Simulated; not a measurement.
**BH3F4: geometry relaxation**

- system: BH3F4
- method: RKS PBE0-D4/def2-SVP

The input holds or restrains some coordinates. Figures and captions count atoms from 1; the log counts them from 0 in places.

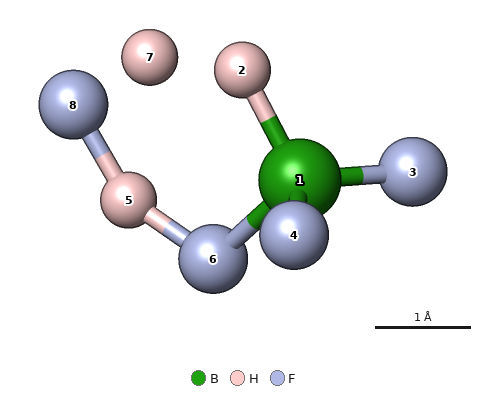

The starting structure (ball-and-stick view, seen at a tilt; atoms are numbered from 1 in the order of the input). Bond lengths as drawn: B–F 1.33 to 1.55 Å, B–H 1.31 Å and F–H 1.15 to 1.16 Å.

## Input
```yaml
crystal:
  periodic: [false, false, false]
  atoms:
    - {symbol: B, position_ang: [-0.752200, 0.042800, -0.519200]}
    - {symbol: H, position_ang: [-0.498000, 0.769300, 0.537500]}
    - {symbol: F, position_ang: [-1.785200, -0.764800, -0.305100]}
    - {symbol: F, position_ang: [-0.761800, 0.791200, -1.617300]}
    - {symbol: H, position_ang: [1.253100, -0.611100, 0.234400]}
    - {symbol: F, position_ang: [0.511300, -0.857000, -0.603000]}
    - {symbol: H, position_ang: [0.501300, 0.614200, 1.101900]}
    - {symbol: F, position_ang: [1.531400, 0.015400, 1.170900]}
basis:
  gaussian: {orbitals: def2-SVP}
hamiltonian: {xc: pbe0, dispersion: d4}
relax: {f_tol: 0.04, max_steps: 150, escape_saddle: false, constraints: [{distance: [0, 5]}, {distance: [4, 7]}, {distance: [1, 6]}, {distance: [0, 1]}, {distance: [4, 5]}, {distance: [6, 7]}]}
```

Machine: 4 threads of Arm Neoverse V1, 23 GiB of memory available, shared host.

Launch command:
```bash
dft run in.yaml --threads 4 --pin off --events-out ev --progress --plain --max-ram 9574MiB
```

## What the program printed
```
Functional definition: PBE0
  name "PBE0"
  cite "Adamo & Barone, J. Chem. Phys. 110, 6158 (1999) doi:10.1063/1.478522"
  cite "Perdew, Burke & Ernzerhof, Phys. Rev. Lett. 77, 3865 (1996) doi:10.1103/PhysRevLett.77.3865"
  parent pbe
  parameter a = 0.25
  parameter kappa = 0.804
  parameter beta = 0.06672455060314922
  exchange = (1 - a)*pbe_x(kappa = kappa, mu = beta*pi^2/3) + a*exact_x
  correlation = pbe_c(beta = beta)
904 factors; integrals over basis functions are off by at most 3.8e-4 eV
mean field evaluation 1: about -11572.2936 eV, gradient 4.2e1 eV
mean field evaluation 2: about -11570.7536 eV, gradient 5.4e1 eV
mean field evaluation 4: about -11574.9573 eV, gradient 1.2e0 eV
mean field evaluation 8: about -11575.0136 eV, gradient 2.9e-2 eV
mean field -11575.01356935 eV, -425.3739028477 hartree, gradient 3.3e-5 eV, S^2 0.000000; 0 other end points of the search recorded, 0 dependent functions left out
the calculation of the forces begins
reference -11575.01358922 eV, -425.3739035778 hartree; 22, 22 occupied and 63, 63 virtual orbitals, 904 factors
relax step   1: F+E_penalty+E_count = -11575.08879240 eV  Δ(F+E_penalty+E_count) = +0.000e0 eV  max|allowed force component| = 5.483e-1 eV/Å  Δτ_max = 0.0000 Å  (24 SCF iters, accepted)
  distance B 0 - F 5 held at 1.553414 Å   reaction = +2.3552e-1 eV/Å
  distance H 4 - F 7 held at 1.160597 Å   reaction = +1.8302e-1 eV/Å
  distance H 1 - H 6 held at 1.158104 Å   reaction = +7.2060e-1 eV/Å
  distance B 0 - H 1 held at 1.307301 Å   reaction = -3.8232e-1 eV/Å
  distance H 4 - F 5 held at 1.145414 Å   reaction = +2.1430e-1 eV/Å
  distance H 6 - F 7 held at 1.193494 Å   reaction = +1.8580e0 eV/Å
these checks for a lower state are left out or cut short: starts, cluster_reference, orbital_swaps, neighbouring_geometries, increment
904 factors; integrals over basis functions are off by at most 3.6e-4 eV
mean field evaluation 16: about -11575.0432 eV, gradient 5.5e-2 eV
mean field -11575.09417208 eV, -425.3768649433 hartree, gradient 9.1e-6 eV, S^2 0.000000; 0 other end points of the search recorded, 0 dependent functions left out
the calculation of the forces begins
reference -11575.09419163 eV, -425.3768656617 hartree; 22, 22 occupied and 63, 63 virtual orbitals, 904 factors
relax step   2: F+E_penalty+E_count = -11575.16972498 eV  Δ(F+E_penalty+E_count) = -8.093e-2 eV  max|allowed force component| = 2.040e-1 eV/Å  Δτ_max = 0.1231 Å  (29 SCF iters, accepted)
  distance B 0 - F 5 held at 1.553414 Å   reaction = +1.5674e-1 eV/Å
  distance H 4 - F 7 held at 1.160597 Å   reaction = +4.1472e-1 eV/Å
  distance H 1 - H 6 held at 1.158104 Å   reaction = +1.0485e0 eV/Å
  distance B 0 - H 1 held at 1.307301 Å   reaction = -3.7671e-1 eV/Å
  distance H 4 - F 5 held at 1.145414 Å   reaction = +1.3308e-1 eV/Å
  distance H 6 - F 7 held at 1.193494 Å   reaction = +1.8027e0 eV/Å
these checks for a lower state are left out or cut short: starts, cluster_reference, orbital_swaps, neighbouring_geometries, increment
904 factors; integrals over basis functions are off by at most 3.6e-4 eV
mean field -11575.10021886 eV, -425.3770871584 hartree, gradient 8.7e-6 eV, S^2 0.000000; 0 other end points of the search recorded, 0 dependent functions left out
the calculation of the forces begins
reference -11575.10023836 eV, -425.3770878751 hartree; 22, 22 occupied and 63, 63 virtual orbitals, 904 factors
relax step   3: F+E_penalty+E_count = -11575.17588584 eV  Δ(F+E_penalty+E_count) = -6.161e-3 eV  max|allowed force component| = 8.855e-2 eV/Å  Δτ_max = 0.0158 Å  (30 SCF iters, accepted)
  distance B 0 - F 5 held at 1.553414 Å   reaction = +1.7144e-1 eV/Å
  distance H 4 - F 7 held at 1.160597 Å   reaction = +4.3974e-1 eV/Å
  distance H 1 - H 6 held at 1.158104 Å   reaction = +1.1162e0 eV/Å
  distance B 0 - H 1 held at 1.307301 Å   reaction = -3.7463e-1 eV/Å
  distance H 4 - F 5 held at 1.145414 Å   reaction = +1.6934e-1 eV/Å
  distance H 6 - F 7 held at 1.193494 Å   reaction = +1.8169e0 eV/Å
these checks for a lower state are left out or cut short: starts, cluster_reference, orbital_swaps, neighbouring_geometries, increment
904 factors; integrals over basis functions are off by at most 3.6e-4 eV
mean field evaluation 32: about -11575.1015 eV, gradient 8.6e-5 eV
mean field -11575.10147028 eV, -425.3771331471 hartree, gradient 8.7e-6 eV, S^2 0.000000; 0 other end points of the search recorded, 0 dependent functions left out
the calculation of the forces begins
reference -11575.10148976 eV, -425.3771338629 hartree; 22, 22 occupied and 63, 63 virtual orbitals, 904 factors
relax step   4: F+E_penalty+E_count = -11575.17716297 eV  Δ(F+E_penalty+E_count) = -1.277e-3 eV  max|allowed force component| = 1.737e-2 eV/Å  Δτ_max = 0.0125 Å  (31 SCF iters, accepted)
```

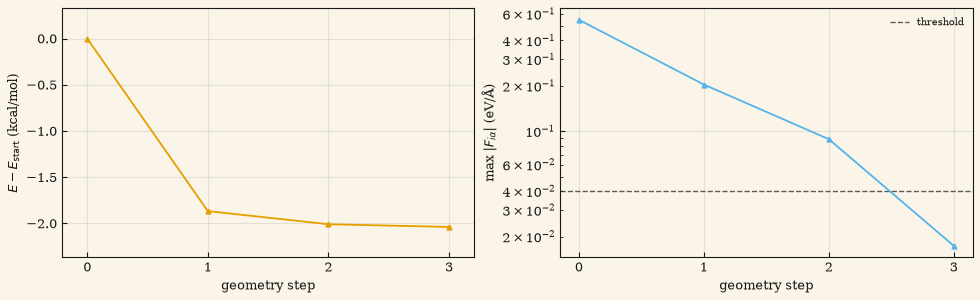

Progress of the restrained relaxation, step by step (the first geometry is step 0 here and step 1 in the log).

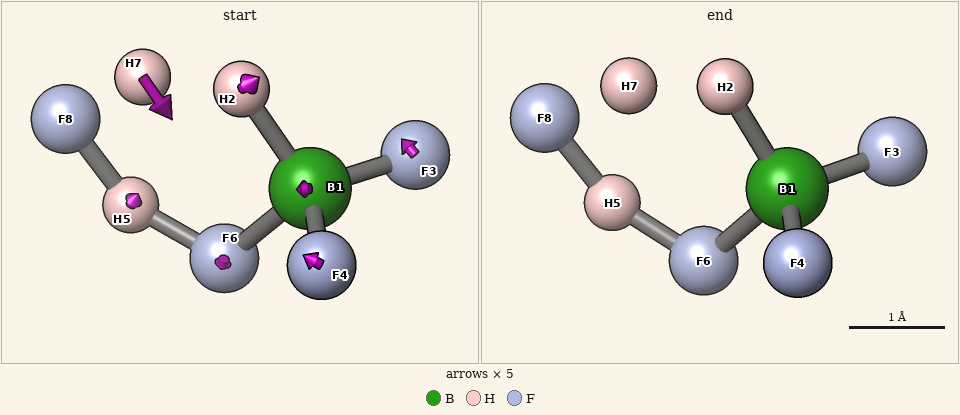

Before (left) and after (right) the restrained relaxation, at one scale (ball-and-stick view, seen at a tilt). The pink arrows give the displacements, magnified 5 times. After 3 geometry steps the energy has fallen by 2.04 kcal/mol. Largest force component: 0.55 eV/Å at the start, 0.017 eV/Å at the end. H7 moves most after the best rigid fit: 0.11 Å. By element the largest moves are H 0.11 Å, F 0.05 Å, B 0.04 Å. Among the contacts that change: B1–F3 1.329 → 1.335 Å, B1–F4 1.329 → 1.335 Å. Among the angles that change: F6–H5–F8 149.4° → 154.8°, H2–B1–F6 102.0° → 107.3°, B1–F6–H5 111.3° → 106.4°. (Atoms are counted from 1 in the order of the input.)

```
  distance B 0 - F 5 held at 1.553414 Å   reaction = +2.0484e-1 eV/Å
  distance H 4 - F 7 held at 1.160597 Å   reaction = +4.5197e-1 eV/Å
  distance H 1 - H 6 held at 1.158104 Å   reaction = +1.1205e0 eV/Å
  distance B 0 - H 1 held at 1.307301 Å   reaction = -3.7407e-1 eV/Å
  distance H 4 - F 5 held at 1.145414 Å   reaction = +2.1955e-1 eV/Å
  distance H 6 - F 7 held at 1.193494 Å   reaction = +1.8438e0 eV/Å
904 factors; integrals over basis functions are off by at most 3.6e-4 eV
mean field -11575.10147028 eV, -425.3771331471 hartree, gradient 8.7e-6 eV, S^2 0.000000; 1 other end points of the search recorded, 0 dependent functions left out
the calculation of the forces begins
reference -11575.10148976 eV, -425.3771338629 hartree; 22, 22 occupied and 63, 63 virtual orbitals, 904 factors
Total energy: -11575.17718244 eV, -425.3799155179 hartree
Atom 0 at    -0.719832     0.033470    -0.506800 Å, force     0.100526    -0.341179    -0.328532 eV/Å
Atom 1 at    -0.549508     0.800127     0.538313 Å, force     1.047139    -0.033645     0.743814 eV/Å
Atom 2 at    -1.767821    -0.756269    -0.261426 Å, force     0.017170     0.009715     0.002178 eV/Å
Atom 3 at    -0.733501     0.816314    -1.588161 Å, force     0.005981    -0.008146     0.017372 eV/Å
Atom 4 at     1.225563    -0.586019     0.244246 Å, force    -0.012434     0.179141     0.198251 eV/Å
Atom 5 at     0.530404    -0.881917    -0.616667 Å, force    -0.040266     0.183717     0.181950 eV/Å
Atom 6 at     0.478990     0.550754     1.008641 Å, force     0.636607    -0.567254    -0.179425 eV/Å
Atom 7 at     1.535606     0.023540     1.181954 Å, force    -1.754723     0.577651    -0.635607 eV/Å
Dipole moment:     0.315280     0.079360     0.337266 e Å
```

## Trajectory as extended XYZ (Å, eV, eV/Å), 4 frames, from step=1 to step=4
```
8
Properties=species:S:1:pos:R:3:forces:R:3 step=1 energy=-11575.08879
B    -0.7522    0.0428   -0.5192    0.5465  -0.5101  -0.2206
H    -0.4980    0.7693    0.5375    0.4729   0.2784   0.6958
F    -1.7852   -0.7648   -0.3051   -0.2116  -0.0344   0.2554
F    -0.7618    0.7912   -1.6173    0.0166   0.3255  -0.0557
H     1.2531   -0.6111    0.2344   -0.6259   0.5572   0.1843
F     0.5113   -0.8570   -0.6030    0.1983  -0.1974  -0.0704
H     0.5013    0.6142    1.1019    0.9899  -1.3080  -0.7921
F     1.5314    0.0154    1.1709   -1.3867   0.8888   0.0033
8
Properties=species:S:1:pos:R:3:forces:R:3 step=2 energy=-11575.16972
B    -0.7281    0.0394   -0.5057    0.1767  -0.3584  -0.3125
H    -0.5483    0.8028    0.5402    0.9897  -0.0303   0.7125
F    -1.7749   -0.7531   -0.2757   -0.0253  -0.0582   0.1205
F    -0.7482    0.8096   -1.5938    0.0805   0.1004  -0.0166
H     1.2491   -0.5977    0.2482   -0.1839   0.3205   0.2359
F     0.5295   -0.8675   -0.6011   -0.0090  -0.0050  -0.0118
H     0.4813    0.5438    1.0029    0.6686  -0.5461  -0.1317
F     1.5394    0.0226    1.1852   -1.6973   0.5769  -0.5963
8
Properties=species:S:1:pos:R:3:forces:R:3 step=3 energy=-11575.17589
B    -0.7197    0.0347   -0.5055    0.0809  -0.3230  -0.3296
H    -0.5520    0.8033    0.5386    1.0581  -0.0480   0.7391
F    -1.7696   -0.7530   -0.2646    0.0162  -0.0368   0.0431
F    -0.7393    0.8149   -1.5881    0.0558   0.0176  -0.0021
H     1.2363   -0.5922    0.2451   -0.0796   0.2482   0.2282
F     0.5324   -0.8786   -0.6119   -0.0540   0.1283   0.1058
H     0.4770    0.5472    1.0041    0.6328  -0.5473  -0.1647
F     1.5347    0.0238    1.1824   -1.7102   0.5610  -0.6199
8
Properties=species:S:1:pos:R:3:forces:R:3 step=4 energy=-11575.17716
B    -0.7198    0.0335   -0.5068    0.1005  -0.3412  -0.3285
H    -0.5495    0.8001    0.5383    1.0471  -0.0336   0.7438
F    -1.7678   -0.7563   -0.2614    0.0172   0.0097   0.0022
F    -0.7335    0.8163   -1.5882    0.0060  -0.0081   0.0174
H     1.2256   -0.5860    0.2442   -0.0124   0.1791   0.1983
F     0.5304   -0.8819   -0.6167   -0.0403   0.1837   0.1820
H     0.4790    0.5508    1.0086    0.6366  -0.5673  -0.1794
F     1.5356    0.0235    1.1820   -1.7547   0.5777  -0.6356
```

## Summary

```tsv
quantity	value
outcome	converged under the restraints of the input
total energy	−11575.1772 eV
mean-field energy	−11575.1015 eV
dispersion energy	−0.0757 eV
SCF solution under orbital rotations	stable
largest force (length of the vector) at the end, held atoms and coordinates included	1.954 eV/Å
dipole moment	2.25 D
wall time	4.2 s (CPU time 15 s)
peak memory	0.17 GiB
```
